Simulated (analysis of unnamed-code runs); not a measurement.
# Configuration-coordinate diagram: Hf_Al in Al₂O₃

Hf on an Al site (Hf_Al) in Al₂O₃ (R3̄c), in a supercell of 80 atoms, PBE. The upper curve is the defect before it captures an electron that waits at the conduction-band edge, the lower one after the capture. Points are runs on the straight line between the two relaxed structures, lines harmonic fits.

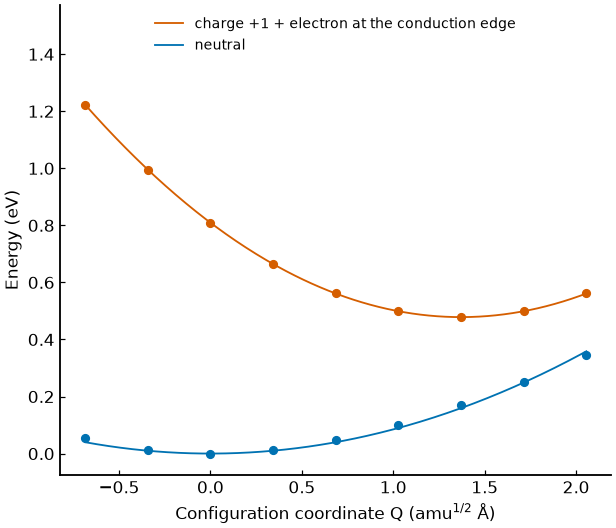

The two minima lie 1.37 amu¹ᐟ² Å apart, and the upper one is 0.48 eV higher. That 0.48 eV is the energy set free when the electron is captured; PBE makes gaps too small as a rule, so the true one is probably larger. The fitted curves don't cross, so no thermal barrier can be read off; the rate hangs on how far the vibrational states of the two overlap. The curvatures amount to vibrations of 27 meV below and 38 meV above; with the relaxation energies of 0.17 and 0.33 eV this gives Huang–Rhys factors of 6.4 and 8.6. The diagram follows a single effective mode.

Unless a measurement is named, the values are calculated.

Wall times in the study that this comes from, which may hold more runs than are used here, all on 4 threads of Arm Neoverse V1, shared host:

| run | level | formula | atoms | charge | k-mesh | cutoff | runs | wall time |
| --- | --- | --- | --- | --- | --- | --- | --- | --- |
| relaxation of atoms | PBE, spin-polarised | HfAl31O48 | 80 | 0 | 1×1×1 | 420 eV | 1 | 1.7 min |
| relaxation of atoms | PBE | HfAl31O48 | 80 | +1 | 1×1×1 | 420 eV | 1 | 27 s |
| write-host-input (post-processing) | PBE | Al2O3 | 10 | 0 | – | – | 2 | 0.31 to 0.32 s each |
| relaxation of atoms | PBE | Al2O3 | 10 | 0 | 2×2×2 | 420 eV | 1 | 1.2 s |
| SCF and fields at the nuclei, from a saved state | PBE, spin-polarised | HfAl31O48 | 80 | 0 | 1×1×1 | 420 eV | 1 | 25 s |
| SCF, from a saved state | PBE | HfAl31O48 | 80 | +1 | 1×1×1 | 420 eV | 10 | 6.9 to 8.8 s each |
| SCF, from a saved state | PBE, spin-polarised | HfAl31O48 | 80 | 0 | 1×1×1 | 420 eV | 10 | 13 to 32 s each |
| SCF and bands | PBE | Al2O3 | 10 | 0 | 2×2×2 | 420 eV | 1 | 2.7 s |
| place-levels (post-processing) | PBE | HfAl31O48 | 80 | 0 | – | – | 1 | 0.22 s |

Each time is that of one step. Some steps read the files of earlier runs, which need not all be listed here.
